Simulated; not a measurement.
# Formation energy of V_Cl in AlClO

A Cl vacancy (V_Cl) in AlClO (Pmmn), in a supercell of 48 atoms. The total energies were computed with PBEsol. Formation energies are given with chemical potentials of the pure elements. For Cl this is the Cl-rich limit, where the defect costs the most; other conditions shift all charge states alike. The solid line is the lowest formation energy, dotted lines continue each charge state, and the slope is the charge.

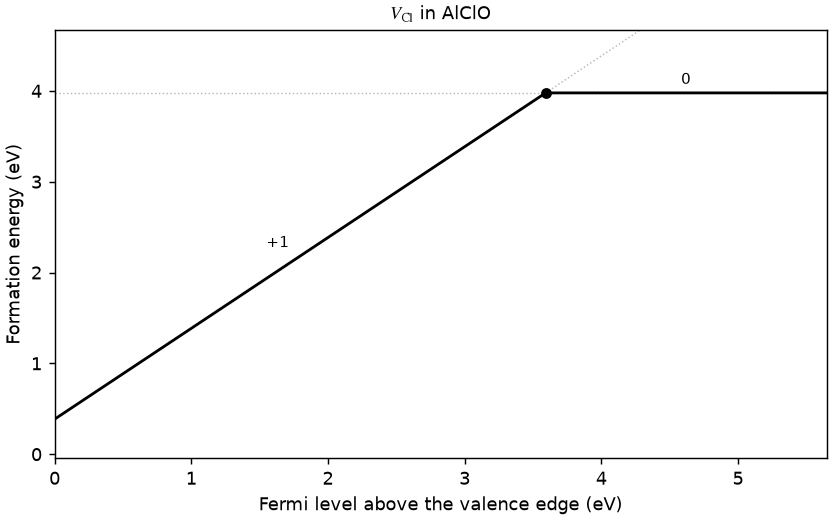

From the valence edge to the conduction edge the lowest charge state goes +1 → 0. The transition level is ε(+1/0) = 3.59 eV above the valence edge.

Charge states from +1 to 0 were run. The gap of 5.65 eV is that of PBEsol, which is as a rule too small; with a hybrid functional levels can move by an eV or more too. The host's structure is taken as given; whether AlClO has it at room conditions isn't tested.

Measured cost of this study's runs, whether or not they are used above, all on 4 threads of Intel Xeon 6975P-C (Granite Rapids), shared host:

| run | level | formula | atoms | charge | k-mesh | cutoff | wall time |
| --- | --- | --- | --- | --- | --- | --- | --- |
| relaxation of atoms | PBEsol | Al16Cl15O16 | 47 | +1 | 1×1×1 | 420 eV | 10 s |
| relaxation of atoms | PBEsol, spin-polarised | Al16Cl15O16 | 47 | 0 | 1×1×1 | 420 eV | 16 s |
| relaxation of atoms | PBEsol | AlClO | 12 | 0 | 2×2×1 | 420 eV | 0.82 s |
| SCF, from a saved state | PBEsol | Al16Cl15O16 | 47 | +1 | 1×1×1 | 420 eV | 1.8 s |
| SCF, from a saved state | PBEsol, spin-polarised | Al16Cl15O16 | 47 | 0 | 1×1×1 | 420 eV | 6.5 s |
| SCF and fields at the nuclei, from a saved state | PBEsol, spin-polarised | Al16Cl15O16 | 47 | 0 | 1×1×1 | 420 eV | 6.1 s |
| SCF | PBEsol | AlClO | 12 | 0 | 2×2×1 | 420 eV | 0.49 s |
| SCF and bands | PBEsol | AlClO | 6 | 0 | 9×8×4 | 420 eV | 4.2 s |
| place-levels (post-processing) | PBEsol | Al16Cl15O16 | 47 | 0 | – | – | 0.14 s |

Each time is that of one step. Some steps read the files of earlier runs, which need not all be listed here.
